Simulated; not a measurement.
# C2H8B2: one molecule under many settings, part 2 of 2

Gaussian basis; the settings change from run to run. Earlier steps stand in the parts before.

### Step 6. PBEsol/def2-mTZVP

Set apart from the defaults: unrestricted orbitals, a grid of angular degree 23, a point charge of 1.00 e beside it, the search for lower states set to full.

Input file in.yaml:

```yaml
crystal:
  periodic: [false, false, false]
  atoms:
    - {symbol: B, position_ang: [-0.397160, 1.374886, -0.446778]}
    - {symbol: C, position_ang: [-0.839748, -0.047489, -0.068666]}
    - {symbol: C, position_ang: [0.579771, 0.023422, 0.630078]}
    - {symbol: B, position_ang: [0.638043, -1.371653, -0.012084]}
    - {symbol: H, position_ang: [0.183784, 1.549015, -1.477193]}
    - {symbol: H, position_ang: [-0.687589, 2.289286, 0.263821]}
    - {symbol: H, position_ang: [-0.877118, -0.776085, -0.903275]}
    - {symbol: H, position_ang: [-1.611067, -0.241219, 0.665922]}
    - {symbol: H, position_ang: [0.466765, 0.168930, 1.696915]}
    - {symbol: H, position_ang: [1.247178, 0.786334, 0.181355]}
    - {symbol: H, position_ang: [1.101021, -1.488869, -1.108204]}
    - {symbol: H, position_ang: [0.273219, -2.321760, 0.612108]}
basis:
  gaussian: {orbitals: def2-mTZVP, final_grid: {core_spheres: 8, valence_spheres: 7, degree: 23}, point_charges: [{charge: 1.00, position_ang: [4.534, 0.427, -0.656]}]}
magnetization: {spin_polarized: true, initial_magnetization: 0}
hamiltonian: {xc: {name: PBEsol}}
scf: {lower_state_search: full}
output: {forces: true}
```

On the command line:

```
$ dft run in.yaml --threads 2 --pin off --events-out ev --progress --plain --max-ram 4352MiB
```

Output (excerpt; [...] marks lines left out):

```text
Functional definition: PBEsol
  name "PBEsol"
  cite "Perdew et al., Phys. Rev. Lett. 100, 136406 (2008) doi:10.1103/PhysRevLett.100.136406"
  cite "Perdew, Burke & Ernzerhof, Phys. Rev. Lett. 77, 3865 (1996) doi:10.1103/PhysRevLett.77.3865"
  parent pbesol
[...]
1068 factors; their error is unknown
[...]
mean field -3533.78956801 eV, -129.8643713357 hartree, gradient 1.1e-5 eV, S^2 0.000000; 0 other end points of the search recorded, 0 dependent functions left out
[...]
reference -3533.78961559 eV, -129.8643730844 hartree; 15, 15 occupied and 85, 85 virtual orbitals, 1068 factors
Total energy: -3533.78961559 eV, -129.8643730844 hartree
Atom 0 at    -0.397160     1.374886    -0.446778 Å, force    -0.138876     0.031128     0.037818 eV/Å
Atom 1 at    -0.839748    -0.047489    -0.068666 Å, force     0.521552     0.034344     0.066293 eV/Å
Atom 2 at     0.579771     0.023422     0.630078 Å, force    -0.094088    -0.219836    -0.007144 eV/Å
Atom 3 at     0.638043    -1.371653    -0.012084 Å, force    -0.361769     0.076521     0.115901 eV/Å
Atom 4 at     0.183784     1.549015    -1.477193 Å, force     0.188029    -0.010079    -0.228837 eV/Å
Atom 5 at    -0.687589     2.289286     0.263821 Å, force    -0.023546     0.126960     0.111916 eV/Å
Atom 6 at    -0.877118    -0.776085    -0.903275 Å, force    -0.052807    -0.247569    -0.358816 eV/Å
Atom 7 at    -1.611067    -0.241219     0.665922 Å, force    -0.232093    -0.083774     0.262806 eV/Å
Atom 8 at     0.466765     0.168930     1.696915 Å, force    -0.028128     0.094227     0.363893 eV/Å
Atom 9 at     1.247178     0.786334     0.181355 Å, force     0.120826     0.404037    -0.112227 eV/Å
Atom 10 at     1.101021    -1.488869    -1.108204 Å, force     0.183202    -0.015881    -0.303192 eV/Å
Atom 11 at     0.273219    -2.321760     0.612108 Å, force    -0.000860    -0.137447     0.069670 eV/Å
Dipole moment:    -0.396685    -0.020084     0.223817 e Å
```

It took 1.6 s on 2 threads of Arm Neoverse V1, shared host.

Largest force 0.527 eV/Å, dipole 2.19 D, ⟨S²⟩ 0.000.

### Step 7. B97/x2c-TZVPPall

Set apart from the defaults: multiplicity 3, finite nuclei, a point charge of -1.00 e beside it, high accuracy.

Edit in.yaml of step 6 so:

```diff
@@ -16,6 +16,5 @@
 basis:
-  gaussian: {orbitals: def2-mTZVP, final_grid: {core_spheres: 8, valence_spheres: 7, degree: 23}, point_charges: [{charge: 1.00, position_ang: [4.534, 0.427, -0.656]}]}
-magnetization: {spin_polarized: true, initial_magnetization: 0}
-hamiltonian: {xc: {name: PBEsol}}
-scf: {lower_state_search: full}
-output: {forces: true}
+  gaussian: {orbitals: x2c-TZVPPall, nuclear_model: gaussian, point_charges: [{charge: -1.00, position_ang: [3.781, -0.090, 0.456]}]}
+magnetization: {spin_polarized: true, initial_magnetization: 2}
+hamiltonian: {xc: {name: B97}}
+accuracy: high
```

The command is unchanged.

Output (excerpt; [...] marks lines left out):

```text
Functional definition: B97
  name "B97"
  cite "Becke, J. Chem. Phys. 107, 8554 (1997) doi:10.1063/1.475007"
[...]
      + integral(e_c_pw_opposite_spin*poly(b97_u_opposite, cos0, cos1, cos2))
4193 factors; integrals over basis functions are off by at most 3.4e-9 eV
[...]
mean field -3551.82734337 eV, -130.5272473537 hartree, gradient 3.4e-8 eV, S^2 2.006305; 2 other end points of the search recorded, 0 dependent functions left out
reference -3551.82734757 eV, -130.5272475081 hartree; 16, 14 occupied and 220, 222 virtual orbitals, 4193 factors
Total energy: -3551.82734757 eV, -130.5272475081 hartree
Relativity: scalar
```

Wall time 2 min (2 threads of Arm Neoverse V1, shared host); peak memory 2.2 GiB.

⟨S²⟩ 2.006.

### Step 8. SVWN5/def2-TZVPP

This run has atoms shaken by 0.15 Å.

Input file in.yaml:

```yaml
crystal:
  periodic: [false, false, false]
  atoms:
    - {symbol: B, position_ang: [-0.315393, 1.550618, -0.431109]}
    - {symbol: C, position_ang: [-0.665180, -0.119593, 0.017603]}
    - {symbol: C, position_ang: [0.606899, -0.095387, 0.580367]}
    - {symbol: B, position_ang: [0.578835, -1.298848, 0.059724]}
    - {symbol: H, position_ang: [0.049706, 1.392101, -1.475065]}
    - {symbol: H, position_ang: [-0.691644, 2.284943, 0.166839]}
    - {symbol: H, position_ang: [-0.915592, -0.781488, -0.817496]}
    - {symbol: H, position_ang: [-1.463985, -0.075507, 0.715635]}
    - {symbol: H, position_ang: [0.503651, 0.016954, 1.862434]}
    - {symbol: H, position_ang: [1.431455, 0.758496, 0.168064]}
    - {symbol: H, position_ang: [1.036038, -1.346761, -1.184279]}
    - {symbol: H, position_ang: [0.191516, -2.264602, 0.602428]}
basis:
  gaussian: {orbitals: def2-TZVPP}
hamiltonian: {xc: {name: SVWN5}}
```

Launched as before.

Output:

```text
Functional definition: SVWN5
  name "SVWN5"
  cite "Dirac, Proc. Camb. Phil. Soc. 26, 376 (1930) doi:10.1017/S0305004100016108"
  cite "Slater, Phys. Rev. 81, 385 (1951) doi:10.1103/PhysRev.81.385"
  cite "Vosko, Wilk & Nusair, Can. J. Phys. 58, 1200 (1980) doi:10.1139/p80-159"
  exchange = slater_x
  correlation = vwn5_c
1170 factors; their error is unknown
mean field evaluation 1: about -3497.3274 eV, gradient 8.9e1 eV
mean field evaluation 2: about -3420.8031 eV, gradient 1.7e2 eV
mean field evaluation 4: about -3515.1456 eV, gradient 2.3e1 eV
mean field evaluation 8: about -3516.7823 eV, gradient 1.4e-1 eV
mean field evaluation 16: about -3516.7636 eV, gradient 1.7e-4 eV
mean field -3516.76360533 eV, -129.2386787481 hartree, gradient 3.5e-5 eV, S^2 0.000000; 0 other end points of the search recorded, 0 dependent functions left out
reference -3516.76365112 eV, -129.2386804306 hartree; 15, 15 occupied and 221, 221 virtual orbitals, 1170 factors
Total energy: -3516.76365112 eV, -129.2386804306 hartree
```

Wall time 1.9 s (2 threads of Arm Neoverse V1, shared host); peak memory 0.25 GiB.

### Step 9. B3LYP5/def2-TZVPD

Options: unrestricted orbitals, density fitting with def2-universal-jkfit.

Input file in.yaml:

```yaml
crystal:
  periodic: [false, false, false]
  atoms:
    - {symbol: B, position_ang: [-0.397160, 1.374886, -0.446778]}
    - {symbol: C, position_ang: [-0.839748, -0.047489, -0.068666]}
    - {symbol: C, position_ang: [0.579771, 0.023422, 0.630078]}
    - {symbol: B, position_ang: [0.638043, -1.371653, -0.012084]}
    - {symbol: H, position_ang: [0.183784, 1.549015, -1.477193]}
    - {symbol: H, position_ang: [-0.687589, 2.289286, 0.263821]}
    - {symbol: H, position_ang: [-0.877118, -0.776085, -0.903275]}
    - {symbol: H, position_ang: [-1.611067, -0.241219, 0.665922]}
    - {symbol: H, position_ang: [0.466765, 0.168930, 1.696915]}
    - {symbol: H, position_ang: [1.247178, 0.786334, 0.181355]}
    - {symbol: H, position_ang: [1.101021, -1.488869, -1.108204]}
    - {symbol: H, position_ang: [0.273219, -2.321760, 0.612108]}
basis:
  gaussian: {orbitals: def2-TZVPD, fitting: {mean_field: def2-universal-jkfit}}
magnetization: {spin_polarized: true, initial_magnetization: 0}
hamiltonian: {xc: {name: B3LYP5}}
```

Same command.

Output (excerpt; [...] marks lines left out):

```text
Functional definition: B3LYP5
  name "B3LYP5"
  cite "Stephens, Devlin, Chabalowski & Frisch, J. Phys. Chem. 98, 11623 (1994) doi:10.1021/j100096a001"
  cite "Becke, Phys. Rev. A 38, 3098 (1988) doi:10.1103/PhysRevA.38.3098"
  cite "Lee, Yang & Parr, Phys. Rev. B 37, 785 (1988) doi:10.1103/PhysRevB.37.785"
  cite "Vosko, Wilk & Nusair, Can. J. Phys. 58, 1200 (1980) doi:10.1139/p80-159"
[...]
444 factors; integrals over basis functions are off by at most 3.8e-1 eV
[...]
mean field -3554.55196261 eV, -130.6273752640 hartree, gradient 5.3e-5 eV, S^2 0.000000; 0 other end points of the search recorded, 0 dependent functions left out
reference -3554.55225617 eV, -130.6273860523 hartree; 15, 15 occupied and 205, 205 virtual orbitals, 444 factors
Total energy: -3554.55225617 eV, -130.6273860523 hartree
```

Run time: 7 s. Hardware: 2 threads of Arm Neoverse V1, shared host; peak memory 0.35 GiB.

⟨S²⟩ 0.000.

### Step 10. wPBEh/aug-pcseg-2

Options: finite nuclei, the search for lower states set to off.

Edit in.yaml of step 9 so:

```diff
@@ -16,4 +16,5 @@
 basis:
-  gaussian: {orbitals: def2-TZVPD, fitting: {mean_field: def2-universal-jkfit}}
-magnetization: {spin_polarized: true, initial_magnetization: 0}
-hamiltonian: {xc: {name: B3LYP5}}
+  gaussian: {orbitals: aug-pcseg-2, nuclear_model: gaussian}
+hamiltonian: {xc: {name: wPBEh}}
+scf: {lower_state_search: off}
+output: {forces: true}
```

Same command.

Output (excerpt; [...] marks lines left out):

```text
Functional definition: wPBEh
  name "wPBEh"
  cite "Heyd, Scuseria & Ernzerhof, J. Chem. Phys. 118, 8207 (2003) doi:10.1063/1.1564060"
  cite "Krukau, Vydrov, Izmaylov & Scuseria, J. Chem. Phys. 125, 224106 (2006) doi:10.1063/1.2404663"
  cite "Heyd & Scuseria, J. Chem. Phys. 120, 7274 (2004) doi:10.1063/1.1668634"
  cite "Ernzerhof & Perdew, J. Chem. Phys. 109, 3313 (1998) doi:10.1063/1.476928"
  cite "Perdew, Burke & Ernzerhof, Phys. Rev. Lett. 77, 3865 (1996) doi:10.1103/PhysRevLett.77.3865"
  parent pbe
[...]
1292 factors; their error is unknown
190 factors; integrals over basis functions are off by at most 1.7e-6 eV
[...]
mean field -3552.65264800 eV, -130.5575767394 hartree, gradient 5.2e-6 eV, S^2 0.000000; 0 other end points of the search recorded, 0 dependent functions left out
[...]
Atom 4 at     0.183784     1.549015    -1.477193 Å, force    -0.018331    -0.001770     0.030599 eV/Å
Atom 5 at    -0.687589     2.289286     0.263821 Å, force     0.010740    -0.024426    -0.024661 eV/Å
Atom 6 at    -0.877118    -0.776085    -0.903275 Å, force    -0.003562     0.033989     0.038932 eV/Å
Atom 7 at    -1.611067    -0.241219     0.665922 Å, force     0.027872     0.010116    -0.031568 eV/Å
Atom 8 at     0.466765     0.168930     1.696915 Å, force     0.008146    -0.008092    -0.041757 eV/Å
Atom 9 at     1.247178     0.786334     0.181355 Å, force    -0.028069    -0.035661     0.025099 eV/Å
Atom 10 at     1.101021    -1.488869    -1.108204 Å, force    -0.012974     0.000005     0.033228 eV/Å
Atom 11 at     0.273219    -2.321760     0.612108 Å, force     0.012384     0.025567    -0.022481 eV/Å
Dipole moment:    -0.083054    -0.004536     0.169199 e Å
Checks for a lower state left out: stability, starts, cluster_reference, orbital_swaps, neighbouring_geometries, increment
```

Wall time 13 s (2 threads of Arm Neoverse V1, shared host); peak memory 1.4 GiB.

Largest force 0.052 eV/Å, dipole 0.91 D.

### Step 11. All runs side by side

```
               level  charge  multiplicity               geometry  functions  energy (eV)   time
  wB97X-V/cc-pVTZ-DK       0             1                relaxed        232    -3557.316   12 s
CAM-B3LYP/cc-pVTZ-DK       0             1                relaxed        232    -3555.971  4.2 s
       PBE0-DH/6-31G       1             2                relaxed         52    -3538.333   16 s
         wB97/STO-3G       0             3                relaxed         28    -3504.878  5.5 s
   PBEsol/def2-mTZVP       0             1  relaxed, point charge        100    -3533.790  1.6 s
    B97/x2c-TZVPPall       0             3  relaxed, point charge        236    -3551.827  2 min
    SVWN5/def2-TZVPP       0             1                 shaken        236    -3516.764  1.9 s
   B3LYP5/def2-TZVPD       0             1                relaxed        220    -3554.552    7 s
   wPBEh/aug-pcseg-2       0             1                relaxed        368    -3552.653   13 s
```

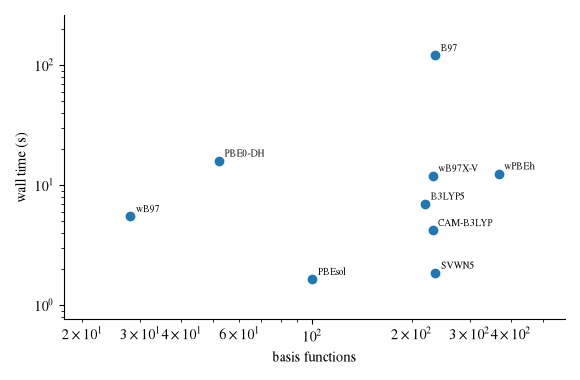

Wall time against the number of basis functions (shared host).

### Step 12. Outcome

What follows sums up all 2 parts.

```
                                         quantity                     value
                                             runs                         9
                                         quickest  PBEsol/def2-mTZVP, 1.6 s
                                          slowest   B97/x2c-TZVPPall, 2 min
spread of total energies, same state and geometry                    4.7 eV
                  dipole, same state and geometry            0.88 to 0.91 D
```

B97/x2c-TZVPPall took 73 times as long as PBEsol/def2-mTZVP. The jobs differ in tasks and options as well as level. Total energies at one charge and spin differ by 5 eV between levels, so only differences within one level mean anything. At the PBE0-D4/def2-TZVP geometry and in the same state, runs without warnings or point charges leave forces up to 0.25 eV/Å (CAM-B3LYP/cc-pVTZ-DK). At that geometry and state the dipole changes by 3 % between the lowest and highest value.
